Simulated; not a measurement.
# HfSeS (model structure): accuracy against cost in an optics calculation

Which mesh, basis and number of bands does the spectrum of HfSeS (model structure) need?

Main program and level: unnamed code; DFT, PBE, plane-wave PAW, default files, scalar-relativistic, independent-particle optical response without local fields.

## (1) The starting structure

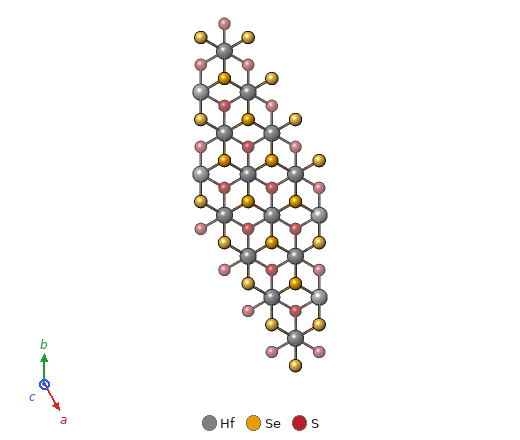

Start, viewed from above; hafnium grey, selenium orange, sulfur red. 3×2×1 cells are drawn. Some periodic images of atoms are drawn too.

The cell holds 3 atoms: 1 Hf, 1 Se and 1 S. Its edges and angles: a = 3.750 Å, b = 6.495 Å, c = 29.795 Å, α = 90.0°, β = 90.0°, γ = 150.0°. All Zr replaced by Hf in a single layer of ZrSeS. Vacuum lies along c. The height across the vacuum is the one that the program set for its solve, not the one typed.

As a file:

```cif
data_structure
_symmetry_space_group_name_H-M 'P 1'
_symmetry_Int_Tables_number 1
_cell_length_a 3.7500
_cell_length_b 6.4952
_cell_length_c 29.7946
_cell_angle_alpha 90.000
_cell_angle_beta 90.000
_cell_angle_gamma 150.000
_cell_volume 362.86
loop_
_atom_site_label
_atom_site_type_symbol
_atom_site_fract_x
_atom_site_fract_y
_atom_site_fract_z
_atom_site_occupancy
Hf1 Hf 0.00000 0.00000 0.31488 1
Se2 Se 0.00000 0.66667 0.36910 1
S3 S 0.00000 0.33333 0.26851 1
```

## (2) Relaxation

The structure was built or cut out here, so it is relaxed before any spectrum is computed.

Input file input.yaml:

```yaml
crystal:
  lattice:
    - [3.75002383, 0.0, 0.0]
    - [-5.62503575, 3.2476159, 0.0]
    - [0.0, 0.0, 18.99728789]
  atoms:
    - { symbol: Hf, position: [0.0, 0.0, 0.49384164] }
    - { symbol: Se, position: [0.0, 0.66666667, 0.57888726] }
    - { symbol: S, position: [0.0, 0.33333333, 0.42111274] }
  periodic: [true, true, false]
kpoints:
  mp_grid: { grid: [12, 12, 1] }
scf:
  occupations: { method: fermi_dirac, width: 0.05 }
hamiltonian:
  xc: pbe
  pseudopotentials: { kind: paw }
output:
  forces: true
  stress: true
relax:
  f_tol: 0.02
  max_steps: 50
  cell: {}
```

Started as:

```bash
> dft run input.yaml --threads 4 --pin off --max-ram 8192MiB --backend cpu --events-out ev --progress --plain --runs-dir out
```

Numbers of over 12 decimals in the logs are rounded to 6 here.

What it wrote:

```text
[...]
F+E_penalty+E_count = -22096.87025583 eV   max|allowed force component| = 2.474e-4 eV/Å   (the final SCF, on the basis selected at the relaxed cell)
  cell:  # Å, volume = 355.4063 Å³
    - [3.711322, 2.8569595748468437e-9, 0]
    - [-5.566983, 3.214099, 0]
    - [0, 0, 29.794576]
  atoms:
    - { symbol: Hf, position: [0, 0, 0.314845] }
    - { symbol: Se, position: [3.3306690738754696e-16, 0.666667, 0.369470] }
    - { symbol: S, position: [1.1102230246251565e-16, 0.333333, 0.268172] }
[key lines of the parts left out:]
SCF converged after 7 iterations
Free energy (F): -22096.870256 eV
Fermi energy:    -5.408603 eV
P = ½ c Tr σ = -0.0026 N/m
```

The job ended after 20 s (4 threads of Arm Neoverse V2, shared host; peak memory 0.77 GiB).

The relaxation ends with a largest force component of 2.5e-4 eV/Å.

## (3) Ground state and bands

The self-consistent density comes first; it also tells whether there is a gap, which decides the occupations and the need for a Drude term.

Input file input.yaml:

```yaml
crystal:
  lattice:
    - [3.7113221297, 2.9e-09, 0.0]
    - [-5.5669831971, 3.2140992417, 0.0]
    - [0.0, 0.0, 29.7945759563]
  atoms:
    - { symbol: Hf, position: [0.0, 0.0, 0.3148446795] }
    - { symbol: Se, position: [0.0, 0.6666666667, 0.3694699376] }
    - { symbol: S, position: [0.0, 0.3333333333, 0.2681721623] }
  periodic: [true, true, false]
kpoints:
  mp_grid: { grid: [12, 12, 1] }
  band_path:
    path:
      - [0.0, 0.0, 0.0]
      - [0.5, -0.5, 0.0]
      - [0.33333333, 0.0, 0.0]
      - [0.0, 0.0, 0.0]
    npoints: 16
scf:
  occupations: { method: fermi_dirac, width: 0.05 }
  n_extra_bands: 7
hamiltonian:
  xc: pbe
  pseudopotentials: { kind: paw }
output:
  forces: true
  stress: true
  populations: true
  write_bands: true
```

What it wrote:

```text
[...]
Crystal: 3 atoms, lattice volume = 355.406 Å³
Basis set: ecut = 420 eV, 6987 PW (Γ), exchange–correlation on 50×90×400 points (8 copies of the dense FFT grid, shifted against one another)
Bands: 31, of which v1, the nominal top of the filled ones, is band 24 counted from 1 (23 counted from 0)
[...]
k-points: 19 of 144 (time reversal used)
[...]
SCF 1 converged in 8 iterations: F = -22096.870256 eV  dr2 = 2.13e-8
[...]
SCF converged after 8 iterations
Free energy (F): -22096.870256 eV
[...]
Fermi energy:    -5.408512 eV
[...]
```

Wall time 10 s (4 threads); peak memory 0.86 GiB; 39 s of CPU time.

There is a gap, 0.84 eV on the path, so no carriers' term is needed.

## (4) Spectrum

With the density converged, the vertical transitions are summed over the zone.

input.yaml, the sections that differ from step 3:

```yaml
kpoints:
  mp_grid: { grid: [12, 12, 1] }
scf:
  occupations: { method: fixed }
output:
  optics:
    e_range: [0, 15]
    de: 0.05
    sigma: 0.15
    nscf_kmesh: { grid: [30, 30, 1] }
    bands: { spectra_wanted_up_to: 15 }
# crystal, hamiltonian: as in step 3
```

What it wrote:

```text
[...]
Crystal: 3 atoms, lattice volume = 355.406 Å³
Basis set: ecut = 420 eV, 6987 PW (Γ)
Bands: 29, of which v1, the nominal top of the filled ones, is band 24 counted from 1 (23 counted from 0)
[...]
k-points: 19 of 144 (time reversal used)
[...]
SCF 1 converged in 12 iterations: F = -22096.870298 eV  dr2 = 5.75e-12
[...]
SCF converged after 12 iterations
Free energy (F): -22096.870298 eV
[...]
Fermi energy:    -5.801282 eV
[...]
(head of the table of spectra)
# eps_inf(xx yy zz) = 3.402961 3.402961 2.225861
# eps_inf_bands = all
# eps_inf_summed_bands(xx yy zz) = 3.392932 3.392932 2.215932
# eps_inf_completed(xx yy zz) = 3.402961 3.402961 2.225861
# k_sum = mesh_cells
# eps2_relative_error = 0.0057
# eps_inf_relative_error = 0.0041
# f_sum_n_eff(xx yy zz) = 22.484137 22.484137 22.490251 of n_electrons = 48.000000
# f_sum_n_eff_momentum_only(xx yy zz) = 22.378518 22.378518 22.393299
# n_bands = 85
# n_bands_set_by = photon_energy
# valid_up_to_ev = 21.208186
# evaluated_top_ev = 86.350000
# all_electron_strengths = true
# band_completion = completed
# lanczos_steps = 5
# wanted_up_to_ev = 15.000000
# change_inside_cells = 0.0000 (estimated)
```

The job ended after 2.6 min (4 threads; peak memory 3 GiB; 10 min of CPU time).

The absorbance of the free sheet, E ∥ x or y has structure finer than the step of the table below, so its rows give means over 1 eV, whole bins alone (the curve runs from 0 to 15 eV). Peaks (eV: height): 2.1: 19.5, 5.2: 15.9, 6.1: 16.8, 11.6: 8.07.

The absorbance of the free sheet, E ∥ x or y by photon energy; means over each step:

```
photon energy (eV)  absorbance of the free sheet, E ∥ x or y (%)
                 1                                        0.0213
                 2                                          10.3
                 3                                          4.44
                 4                                          4.90
                 5                                          11.6
                 6                                          14.6
                 7                                          12.6
                 8                                          10.3
                 9                                          9.71
                10                                          8.52
                11                                          6.36
                12                                          7.70
                13                                          7.09
                14                                          5.78
```

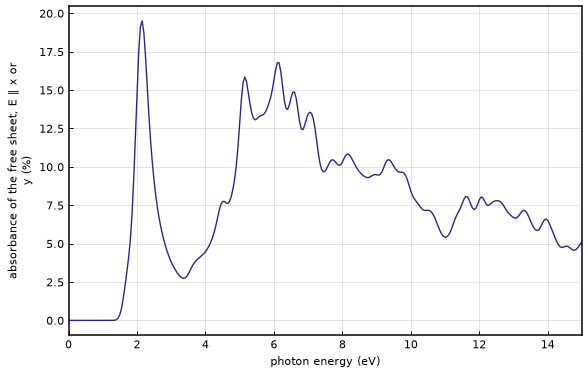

Absorbance of the free sheet, E ∥ x or y against photon energy.

## (5) K-mesh of the sum at mesh points

A plain sum over mesh points converges slowly, because sharp features of the joint density of states are sampled at few places.

input.yaml: that of step 4 with these lines changed.

```diff
@@ -22,3 +22,4 @@
     sigma: 0.15
-    nscf_kmesh: { grid: [30, 30, 1] }
+    nscf_kmesh: { grid: [12, 12, 1] }
+    kdotp_interpolation: "off"
     bands: { spectra_wanted_up_to: 15 }
```

The other runs of the series differ from it in this setting alone.

| k-mesh of the sum at mesh points | static polarisability along x (Å) | against the last (%) | curve against the last (%) | time | memory (GiB) |
| --- | --- | --- | --- | --- | --- |
| 12×12×1 | 5.816 | +2.09 | 16.7 | 30 s | 1.1 |
| 15×15×1 | 5.727 | +0.51 | 12.3 | 40 s | 1.2 |
| 21×21×1 | 5.699 | +0.03 | 6.1 | 65 s | 1.7 |
| 29×29×1 | 5.698 | +0.00 | 2.3 | 1.9 min | 2.7 |
| 38×38×1 | 5.698 | +0.00 | 0.7 | 3 min | 4 |
| 52×52×1 | 5.698 | +0.00 | 0.0 | 5.2 min | 6.9 |

The curve's departure is the area between Im ε of a run and of the last, over the area under the last, as far as both reach. Times are for 4 threads of Arm Neoverse V2, shared host.

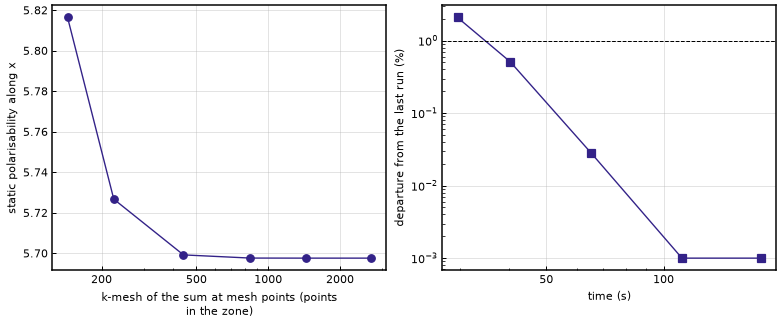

The result against the k-mesh of the sum at mesh points, and its departure from the last run against time; the dashed line marks 1 %.

The absorbance of the free sheet has structure finer than the step of the table below, so its rows give means over 0.5 eV, whole bins alone (the curve runs from 0 to 15 eV). Peaks (eV: height): 12×12×1 2.05: 19.3, 2.65: 13.7, 5.15: 15.9, 6.10: 16.6, 8.05: 11.8, 12.55: 8.80; 29×29×1 2.15: 20.0, 5.15: 15.9, 6.10: 16.9, 12.05: 8.01; 52×52×1 2.15: 19.5, 5.15: 15.9, 6.10: 16.8, 11.60: 8.07.

The runs together. The absorbance of the free sheet by photon energy; means over each step:

```
photon energy (eV)  12×12×1 (%)  29×29×1 (%)  52×52×1 (%)
               1.0       2.3e-4       4.8e-5       3.7e-5
               1.5         1.47         1.04         1.04
               2.0         13.9         13.4         13.3
               2.5         9.70         9.70         9.82
               3.0         3.66         3.90         3.93
               3.5         2.91         3.23         3.18
               4.0         4.39         4.62         4.60
               4.5         7.63         7.30         7.29
               5.0         12.4         12.5         12.5
               5.5         13.7         13.4         13.5
               6.0         15.2         15.4         15.4
               6.5         14.1         14.2         14.3
               7.0         13.1         12.9         12.9
               7.5         10.4         10.2         10.2
               8.0         10.5         10.4         10.4
               8.5         9.42         9.81         9.78
               9.0         9.85         9.56         9.54
               9.5         9.97         10.0         10.0
              10.0         8.30         8.54         8.53
              10.5         7.30         7.08         7.08
              11.0         5.52         5.75         5.76
              11.5         7.50         7.44         7.44
              12.0         7.57         7.62         7.62
              12.5         7.91         7.66         7.66
              13.0         6.63         6.89         6.89
              13.5         6.80         6.49         6.49
              14.0         5.78         6.11         6.12
              14.5         4.98         4.80         4.80
```

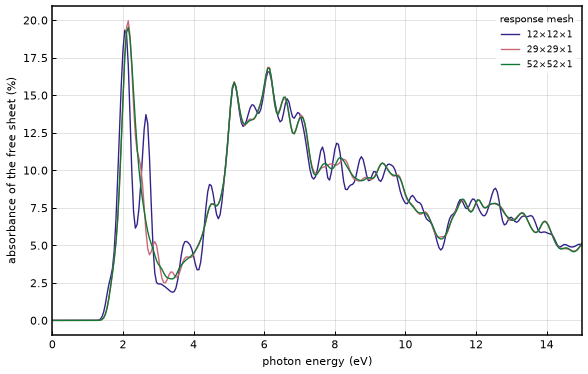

Absorbance of the free sheet against photon energy.

From 15×15×1 on, the result stays within 1 % of the last run, at 13 % of its time. The whole curve is within 5 % from 29×29×1 on.

## (6) K-mesh with k·p interpolation

Interpolation inside the mesh's cells should converge on much coarser meshes.

input.yaml: that of step 5 with these lines changed.

```diff
@@ -23,3 +23,2 @@
     nscf_kmesh: { grid: [12, 12, 1] }
-    kdotp_interpolation: "off"
     bands: { spectra_wanted_up_to: 15 }
```

The other runs of the series differ from it in this setting alone.

| k-mesh with k·p interpolation | static polarisability along x (Å) | against the last (%) | main peak (eV) | curve against the last (%) | time | memory (GiB) |
| --- | --- | --- | --- | --- | --- | --- |
| 12×12×1 | 5.698 | +0.00 | 2.14 | 0.0 | 49 s | 1.4 |
| 15×15×1 | 5.697 | -0.00 | 2.14 | 0.0 | 67 s | 1.5 |
| 21×21×1 | 5.698 | +0.01 | 2.14 | 0.0 | 1.7 min | 1.9 |
| 30×30×1 | 5.697 | -0.00 | 2.14 | 0.1 | 2.6 min | 3 |
| 42×42×1 | 5.697 | +0.00 | 2.14 | 0.0 | 4.6 min | 4.8 |

Times are for 4 threads of Arm Neoverse V2, shared host.

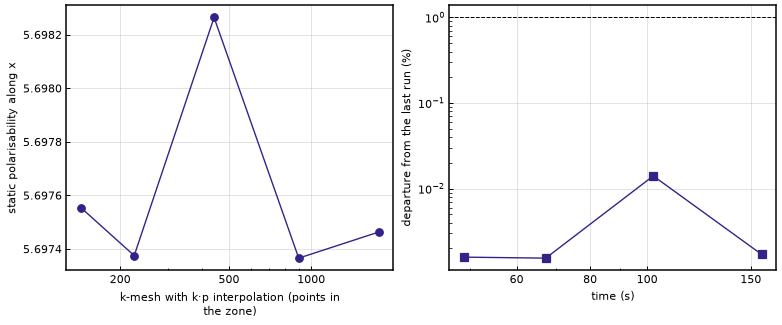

The result against the k-mesh with k·p interpolation, and its departure from the last run against time; the dashed line marks 1 %.

The absorbance of the free sheet has structure finer than the step of the table below, so its rows give means over 1 eV, whole bins alone (the curve runs from 0 to 15 eV). Peaks (eV: height): 12×12×1 = 21×21×1 2.1: 19.5, 5.2: 15.8, 6.1: 16.8, 11.6: 8.07; 42×42×1 2.1: 19.5, 5.2: 15.8, 6.1: 16.8, 11.6: 8.07.

The runs together. Table of absorbance of the free sheet by photon energy; means over each step:

| photon energy (eV) | 12×12×1 = 21×21×1 (%) | 42×42×1 (%) |
| --- | --- | --- |
| 1 | 0.0214 | 0.0213 |
| 2 | 10.3 | 10.3 |
| 3 | 4.43 | 4.43 |
| 4 | 4.90 | 4.90 |
| 5 | 11.6 | 11.6 |
| 6 | 14.6 | 14.6 |
| 7 | 12.6 | 12.6 |
| 8 | 10.3 | 10.3 |
| 9 | 9.71 | 9.71 |
| 10 | 8.51 | 8.51 |
| 11 | 6.36 | 6.36 |
| 12 | 7.69 | 7.70 |
| 13 | 7.09 | 7.09 |
| 14 | 5.78 | 5.78 |

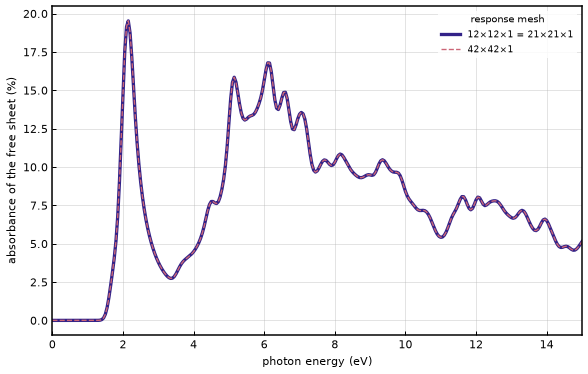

Absorbance of the free sheet, plotted against photon energy.

Even the cheapest run, 12×12×1, lies within 1 % of the last. The whole curve is within 5 % from 12×12×1 on.

## (7) Number of bands

Each empty band adds transitions at higher energy and a little to the static response.

input.yaml: that of step 6 with these lines changed.

```diff
@@ -22,3 +22,3 @@
     sigma: 0.15
-    nscf_kmesh: { grid: [12, 12, 1] }
-    bands: { spectra_wanted_up_to: 15 }
+    nscf_kmesh: { grid: [30, 30, 1] }
+    bands: { spectra_wanted_up_to: 6 }
```

The other runs of the series differ from it in this setting alone.

```csv
number of bands,polarisability from the summed bands alone (angstrom),against the last (%),main peak (eV),time,memory (GiB)
36 bands,5.484,-3.57,2.14,89 s,2.5
54 bands,5.651,-0.63,2.14,2 min,2.9
85 bands,5.674,-0.24,2.14,2.6 min,3
168 bands,5.682,-0.09,2.14,6.2 min,3.7
317 bands,5.687,+0.00,2.14,20 min,6
```

Times are for 4 threads of Arm Neoverse V2, shared host.

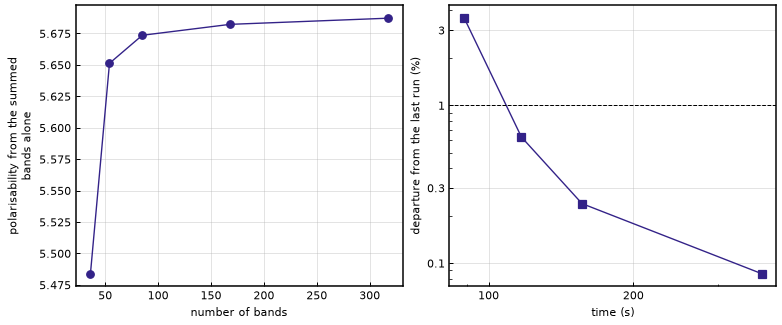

The result against the number of bands, and its departure from the last run against time; the dashed line marks 1 %.

The absorbance of the free sheet, 36 bands = 85 bands = 317 bands has structure finer than the step of the table below, so its rows give means over 0.5 eV, whole bins alone (the curve runs from 0 to 6.2 eV). Peaks (eV: height): 2.15: 19.5, 5.15: 15.9.

The runs together. Absorbance of the free sheet, 36 bands = 85 bands = 317 bands against photon energy; means over each step:

```
photon energy (eV)  absorbance of the free sheet, 36 bands = 85 bands = 317 bands (%)
               1.0                                                             3.5e-5
               1.5                                                               1.03
               2.0                                                               13.3
               2.5                                                               9.85
               3.0                                                               3.94
               3.5                                                               3.19
               4.0                                                               4.60
               4.5                                                               7.29
               5.0                                                               12.5
               5.5                                                               13.5
```

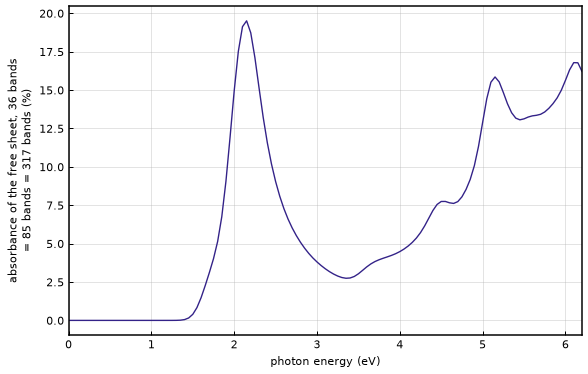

Absorbance of the free sheet, 36 bands = 85 bands = 317 bands, plotted against photon energy.

From 54 bands on, the result stays within 1 % of the last run, at 9.7 % of its time. With the program's estimate for the higher bands added, the runs give 5.697 to 5.698, so the estimate removes most of this error.

## (8) Results

```json
{
  "k-mesh of the sum at mesh points": "15×15×1 (5.727 Å, 40 s)",
  "k-mesh with k·p interpolation": "12×12×1 (5.698 Å, 49 s)",
  "number of bands": "54 bands (5.651 angstrom, 2 min)"
}
```

Settings that hold the static response within 1 %: number of bands (summed bands alone): 54 bands; k-mesh of the sum at mesh points: 15×15×1; k-mesh with k·p interpolation: 12×12×1. The static response is most sensitive to the number of bands (summed bands alone), where the cheapest run is off by 3.6 %. For the whole curve within 5 %: k-mesh of the sum at mesh points: 29×29×1; k-mesh with k·p interpolation: 12×12×1. Converging each setting alone doesn't prove that they hold together. Convergence concerns the numerics only. Excitons and phonon-assisted transitions are missing, and so are local fields; PBE gaps are as a rule too small, which pulls the onset down and the polarisability up. In the base run ε includes the program's bounded estimate of what the bands above those summed add. Spin-orbit coupling is left out although heavy atoms are present. In the base run the cell is 29.8 Å high, and the in-plane polarisability is (ε − 1) times that height over 4π; a run in another cell uses its own height.

[Logs are printed without paths, hosts, clocks, repeated set-up lines and the standing remarks that a program may print on its own settings, such as how far it seeks lower states.]

[Hosts, paths, dates, database ids (printed as entryN), source tags and the programs' standing remarks are cut or masked in the printed files.]
